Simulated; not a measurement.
# SrO: the gap under uniform expansion and compression

SrO (space group Fm3̄m, No. 225), with a = 5.192 Å. The volume was set and the cell shape and atoms relaxed; bands by Quantum ESPRESSO with PBE. The gap is that between the band edges, searched over the whole zone.

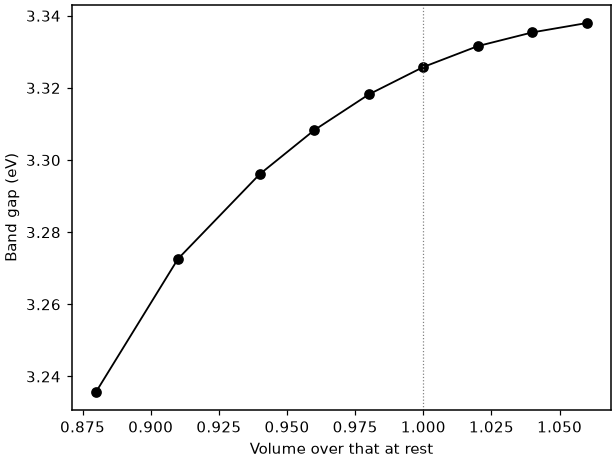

Around the cell at rest the gap widens as the crystal expands: dE_g/d(ln V) is 0.3 eV, or −4 meV/GPa. The gap itself is probably too small, as PBE gaps mostly are.

Values given without a source come from calculations.

Measured cost of this study's runs, whether or not they are used above (Quantum ESPRESSO's pw.x, PBE, SrO, 2 atoms, cutoff 60 Ry), all on 4 MPI ranks of Intel Xeon Platinum 8488C (Sapphire Rapids), shared host:

| run | k-mesh | dense mesh | runs | wall time |
| --- | --- | --- | --- | --- |
| SCF | 6×6×6 | – | 11 | 5.8 to 10 s each |
| cell relaxation | 6×6×6 | – | 1 | 24 s |
| states at fixed density | 16×16×16 | 16×16×16 | 9 | 8.9 to 12 s each |
| bands at fixed density | – | – | 18 | 4.3 to 16 s each |

Each time is that of one step. Some steps read the files of earlier runs, which need not all be listed here.

[This study's Quantum ESPRESSO runs used version 7.5.]
